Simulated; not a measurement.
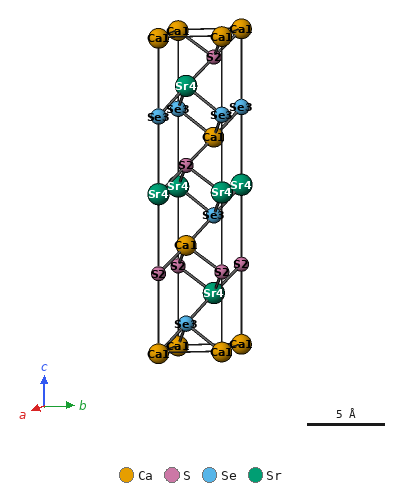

Figure 1. The input geometry (ball-and-stick view of the cell 3 times as large as that of the calculation, set on its symmetry axes, seen slightly off an axis; atoms are numbered from 1 in the order of the input). An atom can appear more than once, as a periodic image.

# Geometry relaxation of SrCaSeS (part 1 of 2)

SrCaSeS (R3m, 4 atoms in the cell), computed with DFT PBE, scalar-relativistic, plane waves, PAW, no spin polarisation.

The structure derives from a Materials Project entry. It belongs to a series of runs on one base structure; here: Eu -> Ca on all its sites, cell and atoms relaxed. Figures and captions count atoms from 1; the log counts them from 0 in places.

Input:
```yaml
crystal:
  lattice:
    - [2.1170557335, 1.222282696, 6.9203056653]
    - [-2.1170557335, 1.222282696, 6.9203056653]
    - [0.0, -2.4445653969, 6.9203056644]
  atoms:
    - { symbol: Ca, position: [0.0029465246, 0.0029465246, 0.0029465246] }
    - { symbol: S, position: [0.7491262927, 0.7491262927, 0.7491262927] }
    - { symbol: Se, position: [0.2508271742, 0.2508271742, 0.2508271742] }
    - { symbol: Sr, position: [0.4971010085, 0.4971010085, 0.4971010085] }
basis:
  ecutwfc: 420
kpoints:
  mp_grid: { grid: [9, 9, 9] }
hamiltonian:
  xc: pbe
scf:
  occupations: { method: gaussian, width: 0.02 }
output:
  forces: true
  stress: true
  eigenvalues: true
relax:
  adjacent_minimum: "off"
  f_tol: 0.01
  max_steps: 50
  cell: { stress_tol: 0.1 }
```

Machine: 8 threads of Arm Neoverse V2, 24 GiB of memory available, shared host.

Launched with:
```bash
dft run input.yaml --threads 8 --pin off --max-ram 14336MiB --backend cpu --events-out ev --progress --plain --runs-dir out
```

Output:
```
basis.fft_grid_basis auto: the FFT boxes are laid along the combinations [[1, 0, -1], [0, 1, -1], [0, 0, 1]] of the cell's own vectors, 4.234, 4.234 and 7.339 Å long. The dense box has 30×30×50 points. Along the cell's own vectors, as sized, it would have 50×50×50, 2.78 times as many. Of the 6 symmetry operations that the crystal satisfies within crystal.symmetry.tolerance (time reversal apart; of a slab, those that keep its plane) the dense box along the cell's own vectors carries 6, and the one as laid loses 4 of those. basis.fft_grid_basis: typed keeps the cell's own vectors: state it where this run's energies or levels are differenced outside the engine with another run's, or held beside a run that keeps those vectors.
Engine: dft, aarch64-unknown-linux-gnu
Pseudopotentials: kind: paw
Pseudopotential: Ca, paw, valence charge 10, recommended cutoff 420 eV (normal), Ca.paw
Pseudopotential: S, paw, valence charge 6, recommended cutoff 420 eV (normal), S.paw
Pseudopotential: Se, paw, valence charge 16, recommended cutoff 420 eV (normal), Se.paw
Pseudopotential: Sr, paw, valence charge 10, recommended cutoff 420 eV (normal), Sr.paw
Functional definition: PBE
  parameter kappa = 0.804
  parameter beta = 0.06672455060314922
  exchange = pbe_x(kappa = kappa, mu = beta*pi^2/3)
  correlation = pbe_c(beta = beta)
Crystal: 4 atoms, lattice volume = 107.444 Å³
Basis set: ecut = 420 eV, 2123 PW (Γ), FFT grids on a1−a3, a2−a3, a3, exchange–correlation on 60×60×100 points (8 copies of the dense FFT grid, shifted against one another)
Bands: 26, of which v1, the nominal top of the filled ones, is band 21 counted from 1 (20 counted from 0)
Symmetry: 6 space group operations
Space group: R3m (ITA 160), of the structure as read, at distance tolerance 4.8e-5 Å
k-points: 85 of 729 (time reversal used)
Non-local potential: Ca, projectors of the file, l = 0: 3, l = 1: 2, l = 2: 2
Non-local potential: S, projectors of the file, l = 0: 2, l = 1: 2, l = 2: 2
Non-local potential: Se, projectors of the file, l = 0: 2, l = 1: 2, l = 2: 3, l = 3: 1
Non-local potential: Sr, projectors of the file, l = 0: 3, l = 1: 2, l = 2: 2
PAW form: soft (Blöchl's): semilocal exchange-correlation on the pseudo side does not see the compensation charge
PAW one-centre angular grid: Ca, 110 points (default); XC on 64 Gauss nodes
PAW one-centre angular grid: S, 110 points (default); XC on 64 Gauss nodes
PAW one-centre angular grid: Se, 590 points (default); XC on 64 Gauss nodes
PAW one-centre angular grid: Sr, 110 points (default); XC on 64 Gauss nodes
Initial density: superposition of atomic densities (neutral atoms: chi_scale 0, normalization atom), corrected by the library's trained network
Initial wavefunctions: pseudopotential atomic-orbital guess
Functional: x = pbe(κ = 0.804, μ = 0.2195149727645171), c = pbe(β = 0.06672455060314922)
SCF iter   1: F=—  HF=-11740.553183 eV  |F-HF|=—  |Δ(HF+E_count)|=         —  Δρ=5.61e-4  dr2=6.10e-4  ethr=1.77e-3  ⟨swp⟩=8.8  Hψ=13492  notcnv=0
preconditioner: auto → Resta (q_TF=auto, 2.333 Å⁻¹)  ε∞=3.1  [insulator: Δε(μ)=2.240 eV  Ē_g=11.700 eV  σ=0.020 eV  W_gap=1.00  n_scr=28 (ndim 8)  ℏωp=16.8 eV  f_vac=0.000  D(μ)=0.00/eV (n_scr^D=0)  ε∞_Penn≈3.1]
SCF iter   2: F=—  HF=-11740.554458 eV  |F-HF|=—  |Δ(HF+E_count)|=   1.27e-3  Δρ=3.46e-4  dr2=3.87e-4  ethr=1.45e-6  ⟨swp⟩=3.0  Hψ=5434  notcnv=0  defer=52
SCF iter   3: F=—  HF=-11740.554416 eV  |F-HF|=—  |Δ(HF+E_count)|=   4.13e-5  Δρ=1.57e-4  dr2=3.49e-5  ethr=9.22e-7  ⟨swp⟩=2.0  Hψ=2639  notcnv=0  defer=52
SCF iter   4: F=—  HF=-11740.554415 eV  |F-HF|=—  |Δ(HF+E_count)|=   1.88e-6  Δρ=5.51e-5  dr2=4.86e-6  ethr=8.31e-8  ⟨swp⟩=2.0  Hψ=3910  notcnv=0  defer=52
SCF iter   5: F=—  HF=-11740.554417 eV  |F-HF|=—  |Δ(HF+E_count)|=   1.95e-6  Δρ=2.38e-5  dr2=1.08e-6  ethr=1.16e-8  ⟨swp⟩=2.0  Hψ=3910  notcnv=0  defer=52
SCF iter   6: F=—  HF=-11740.554417 eV  |F-HF|=—  |Δ(HF+E_count)|=   3.34e-8  Δρ=8.30e-6  dr2=2.01e-7  ethr=2.56e-9  ⟨swp⟩=2.0  Hψ=3910  notcnv=0  defer=52
SCF iter   7: F=-11740.554417 eV  HF=-11740.554417 eV  |F-HF|=5.18e-10  |Δ(HF+E_count)|=   1.77e-8  Δρ=1.97e-6  dr2=8.17e-9  ethr=2.38e-10  ⟨swp⟩=9.6  Hψ=10424  notcnv=0
SCF 1 converged in 7 iterations: F = -11740.554417 eV  dr2 = 8.17e-9
  greatest PAW one-centre occupation: 1.000 electrons in one spin orbital (limit 2), on the Se atom at site 2 (counted from 0), in its partial waves of l = 2
relax step   1: F+E_penalty+E_count = -11740.55441661 eV  Δ(F+E_penalty+E_count) = +0.000e0 eV  max|allowed force component| = 5.526e-1 eV/Å  Δτ_max = 0.0000 Å  P = +0.583 GPa  Ω = 107.444 Å³  (7 SCF iters, dr2 threshold 1.00e-7 eV, accepted)
Crystal: 4 atoms, lattice volume = 109.317 Å³
Basis set: ecut = 420 eV, 2135 PW (Γ), FFT grids on a1−a3, a2−a3, a3, exchange–correlation on 60×60×100 points (8 copies of the dense FFT grid, shifted against one another)
Initial density: handed on by an earlier stage of this run
Initial wavefunctions: those handed on with the density
iter 1 solved again at ethr=2.51e-4 eV; its pass at ethr=3.10e-3 eV (dr2=1.06e-1 eV) is discarded
SCF iter   1: F=—  HF=-11740.581477 eV  |F-HF|=—  |Δ(HF+E_count)|=         —  Δρ=1.15e-2  dr2=1.06e-1  ethr=2.51e-4  ⟨swp⟩=1.2  Hψ=13955  notcnv=0
preconditioner: auto → Resta (q_TF=auto, 2.326 Å⁻¹)  ε∞=3.0  [insulator: Δε(μ)=2.266 eV  Ē_g=11.725 eV  σ=0.020 eV  W_gap=1.00  n_scr=28 (ndim 8)  ℏωp=16.7 eV  f_vac=0.000  D(μ)=0.00/eV (n_scr^D=0)  ε∞_Penn≈3.0]
SCF iter   2: F=—  HF=-11740.543329 eV  |F-HF|=—  |Δ(HF+E_count)|=   3.81e-2  Δρ=4.80e-3  dr2=1.90e-2  ethr=2.51e-4  ⟨swp⟩=2.8  Hψ=3470  notcnv=0
SCF iter   3: F=—  HF=-11740.537200 eV  |F-HF|=—  |Δ(HF+E_count)|=   6.13e-3  Δρ=5.98e-4  dr2=2.48e-4  ethr=4.52e-5  ⟨swp⟩=3.5  Hψ=4840  notcnv=0
SCF iter   4: F=—  HF=-11740.537537 eV  |F-HF|=—  |Δ(HF+E_count)|=   3.37e-4  Δρ=1.78e-4  dr2=5.31e-5  ethr=5.91e-7  ⟨swp⟩=2.0  Hψ=4330  notcnv=0
SCF iter   5: F=—  HF=-11740.537534 eV  |F-HF|=—  |Δ(HF+E_count)|=   3.08e-6  Δρ=4.74e-5  dr2=2.25e-6  ethr=1.26e-7  ⟨swp⟩=2.0  Hψ=3993  notcnv=0
SCF iter   6: F=-11740.537534 eV  HF=-11740.537534 eV  |F-HF|=1.61e-8  |Δ(HF+E_count)|=   2.81e-8  Δρ=1.36e-5  dr2=3.17e-7  ethr=9.52e-10  ⟨swp⟩=7.7  Hψ=11177  notcnv=0
SCF 2 converged in 6 iterations: F = -11740.537534 eV  dr2 = 3.17e-7
relax step   2: F+E_penalty+E_count = -11740.53753385 eV  Δ(F+E_penalty+E_count) = +1.688e-2 eV  max|allowed force component| = 6.365e-1 eV/Å  Δτ_max = 0.1682 Å  P = -0.415 GPa  Ω = 109.317 Å³  energy of the carried Pulay correction = -5.665e-5 eV  (6 SCF iters, dr2 threshold 4.00e-7 eV, rejected (line search))
Crystal: 4 atoms, lattice volume = 108.504 Å³
iter 1 solved again at ethr=7.35e-5 eV; its pass at ethr=3.10e-3 eV (dr2=3.09e-2 eV) is discarded
SCF iter   1: F=—  HF=-11740.605305 eV  |F-HF|=—  |Δ(HF+E_count)|=         —  Δρ=6.26e-3  dr2=3.09e-2  ethr=7.35e-5  ⟨swp⟩=2.1  Hψ=12488  notcnv=0
preconditioner: auto → Resta (q_TF=auto, 2.329 Å⁻¹)  ε∞=3.0  [insulator: Δε(μ)=2.240 eV  Ē_g=11.784 eV  σ=0.020 eV  W_gap=1.00  n_scr=28 (ndim 8)  ℏωp=16.7 eV  f_vac=0.000  D(μ)=0.00/eV (n_scr^D=0)  ε∞_Penn≈3.0]
SCF iter   2: F=—  HF=-11740.594248 eV  |F-HF|=—  |Δ(HF+E_count)|=   1.11e-2  Δρ=2.63e-3  dr2=5.45e-3  ethr=7.35e-5  ⟨swp⟩=2.7  Hψ=3465  notcnv=0
SCF iter   3: F=—  HF=-11740.592527 eV  |F-HF|=—  |Δ(HF+E_count)|=   1.72e-3  Δρ=3.26e-4  dr2=6.67e-5  ethr=1.30e-5  ⟨swp⟩=3.1  Hψ=4629  notcnv=0
SCF iter   4: F=—  HF=-11740.592673 eV  |F-HF|=—  |Δ(HF+E_count)|=   1.47e-4  Δρ=9.75e-5  dr2=1.40e-5  ethr=1.59e-7  ⟨swp⟩=2.0  Hψ=4003  notcnv=0
SCF iter   5: F=—  HF=-11740.592674 eV  |F-HF|=—  |Δ(HF+E_count)|=   3.71e-7  Δρ=2.31e-5  dr2=4.90e-7  ethr=3.33e-8  ⟨swp⟩=2.0  Hψ=3994  notcnv=0
SCF iter   6: F=—  HF=-11740.592671 eV  |F-HF|=—  |Δ(HF+E_count)|=   2.99e-6  Δρ=6.93e-6  dr2=9.44e-8  ethr=1.17e-9  ⟨swp⟩=2.0  Hψ=3994  notcnv=0
SCF iter   7: F=—  HF=-11740.592671 eV  |F-HF|=—  |Δ(HF+E_count)|=   6.30e-9  Δρ=2.61e-6  dr2=9.01e-9  ethr=2.25e-10  ⟨swp⟩=2.0  Hψ=3994  notcnv=0
SCF iter   8: F=—  HF=-11740.592671 eV  |F-HF|=—  |Δ(HF+E_count)|=   1.15e-8  Δρ=5.29e-7  dr2=4.52e-10  ethr=2.15e-11  ⟨swp⟩=2.0  Hψ=2889  notcnv=0
SCF iter   9: F=-11740.592671 eV  HF=-11740.592671 eV  |F-HF|=2.18e-11  |Δ(HF+E_count)|=  4.66e-10  Δρ=1.32e-7  dr2=2.48e-11  ethr=1.00e-12  ⟨swp⟩=5.5  Hψ=8312  notcnv=0
the search or the solves at the SCF's close seem to have found levels that the self-consistency loop had missed (the run counts 1). By its estimate they hold under 1e-12 electrons; where the run keeps them, the occupations were computed again with them
SCF 3 converged in 9 iterations: F = -11740.592671 eV  dr2 = 2.48e-11
relax step   3: F+E_penalty+E_count = -11740.59267055 eV  Δ(F+E_penalty+E_count) = -3.825e-2 eV  max|allowed force component| = 1.214e-2 eV/Å  Δτ_max = 0.0778 Å  P = -0.079 GPa  Ω = 108.504 Å³  energy of the carried Pulay correction = -3.218e-5 eV  (9 SCF iters, accepted)
Crystal: 4 atoms, lattice volume = 108.382 Å³
iter 1 solved again at ethr=1.86e-7 eV; its pass at ethr=3.10e-3 eV (dr2=7.82e-5 eV) is discarded
SCF iter   1: F=—  HF=-11740.592850 eV  |F-HF|=—  |Δ(HF+E_count)|=         —  Δρ=1.68e-4  dr2=2.53e-5  ethr=1.86e-7  ⟨swp⟩=3.0  Hψ=14161  notcnv=0
preconditioner: auto → Resta (q_TF=auto, 2.330 Å⁻¹)  ε∞=3.0  [insulator: Δε(μ)=2.252 eV  Ē_g=11.754 eV  σ=0.020 eV  W_gap=1.00  n_scr=28 (ndim 8)  ℏωp=16.7 eV  f_vac=0.000  D(μ)=0.00/eV (n_scr^D=0)  ε∞_Penn≈3.0]
SCF iter   2: F=—  HF=-11740.592890 eV  |F-HF|=—  |Δ(HF+E_count)|=   4.03e-5  Δρ=8.75e-5  dr2=6.99e-6  ethr=6.03e-8  ⟨swp⟩=2.0  Hψ=2695  notcnv=0
SCF iter   3: F=—  HF=-11740.592893 eV  |F-HF|=—  |Δ(HF+E_count)|=   3.33e-6  Δρ=1.98e-5  dr2=5.79e-7  ethr=1.66e-8  ⟨swp⟩=2.5  Hψ=3881  notcnv=0
SCF iter   4: F=—  HF=-11740.592894 eV  |F-HF|=—  |Δ(HF+E_count)|=   4.01e-7  Δρ=6.28e-6  dr2=7.45e-8  ethr=1.38e-9  ⟨swp⟩=2.0  Hψ=3995  notcnv=0
SCF iter   5: F=-11740.592894 eV  HF=-11740.592894 eV  |F-HF|=3.46e-11  |Δ(HF+E_count)|=   9.82e-9  Δρ=2.16e-6  dr2=6.27e-9  ethr=1.24e-10  ⟨swp⟩=5.4  Hψ=8732  notcnv=0
SCF 4 converged in 5 iterations: F = -11740.592894 eV  dr2 = 6.27e-9
relax step   4: F+E_penalty+E_count = -11740.59289390 eV  Δ(F+E_penalty+E_count) = -2.233e-4 eV  max|allowed force component| = 3.400e-3 eV/Å  Δτ_max = 0.0015 Å  P = -0.024 GPa  Ω = 108.382 Å³  energy of the carried Pulay correction = -2.849e-5 eV  (5 SCF iters, dr2 threshold 5.19e-8 eV, accepted)
Initial wavefunctions: pseudopotential atomic-orbital guess (no wavefunctions were taken with the density)
iter 1 solved again at ethr=8.70e-7 eV; its pass at ethr=3.10e-3 eV (dr2=3.65e-4 eV) is discarded
SCF iter   1: F=—  HF=-11740.592281 eV  |F-HF|=—  |Δ(HF+E_count)|=         —  Δρ=1.70e-4  dr2=6.99e-7  ethr=8.70e-7  ⟨swp⟩=3.1  Hψ=19101  notcnv=0
eigensolver tolerance schedule: the retry pair's looser diagonalisation over-reported the residual by 521.63 of it (diagonalisation noise at 0.17 of the residual, at the tolerance the schedule requests for it); recorded, not acted on — ethr = c·dr2/N_el stays at c = 1.0e-1
preconditioner: auto → Resta (q_TF=auto, 2.330 Å⁻¹)  ε∞=3.0  [insulator: Δε(μ)=2.254 eV  Ē_g=11.755 eV  σ=0.020 eV  W_gap=1.00  n_scr=28 (ndim 8)  ℏωp=16.7 eV  f_vac=0.000  D(μ)=0.00/eV (n_scr^D=0)  ε∞_Penn≈3.0]
SCF iter   2: F=—  HF=-11740.592768 eV  |F-HF|=—  |Δ(HF+E_count)|=   4.87e-4  Δρ=8.55e-5  dr2=1.80e-7  ethr=1.66e-9  ⟨swp⟩=3.1  Hψ=4410  notcnv=0
SCF iter   3: F=—  HF=-11740.592919 eV  |F-HF|=—  |Δ(HF+E_count)|=   1.51e-4  Δρ=9.33e-6  dr2=1.91e-8  ethr=4.30e-10  ⟨swp⟩=2.2  Hψ=3054  notcnv=0
SCF iter   4: F=—  HF=-11740.592921 eV  |F-HF|=—  |Δ(HF+E_count)|=   1.66e-6  Δρ=1.01e-6  dr2=1.18e-9  ethr=4.55e-11  ⟨swp⟩=2.0  Hψ=3995  notcnv=0
SCF iter   5: F=—  HF=-11740.592921 eV  |F-HF|=—  |Δ(HF+E_count)|=   7.96e-9  Δρ=3.36e-7  dr2=1.62e-10  ethr=1.00e-12  ⟨swp⟩=5.4  Hψ=9176  notcnv=0
SCF iter   6: F=-11740.592921 eV  HF=-11740.592921 eV  |F-HF|=7.28e-12  |Δ(HF+E_count)|=  7.28e-11  Δρ=9.02e-8  dr2=1.44e-11  ethr=1.00e-12  ⟨swp⟩=5.0  Hψ=7500  notcnv=0
SCF 5 converged in 6 iterations: F = -11740.592921 eV  dr2 = 1.44e-11
relax step   5: F+E_penalty+E_count = -11740.59292084 eV  Δ(F+E_penalty+E_count) = -2.694e-5 eV  max|allowed force component| = 3.385e-3 eV/Å  Δτ_max = 0.0000 Å  P = -0.024 GPa  Ω = 108.382 Å³  stress off target by 3.84e-2 GPa  SCF on the basis re-selected at this cell (its energy is not comparable with the rows above)  (6 SCF iters)
```

The PBE cell relaxation behind this (4 atoms in its input) needed 20 s on 8 threads of Arm Neoverse V2. The machine was shared, so the time is rough. The program was a development build.
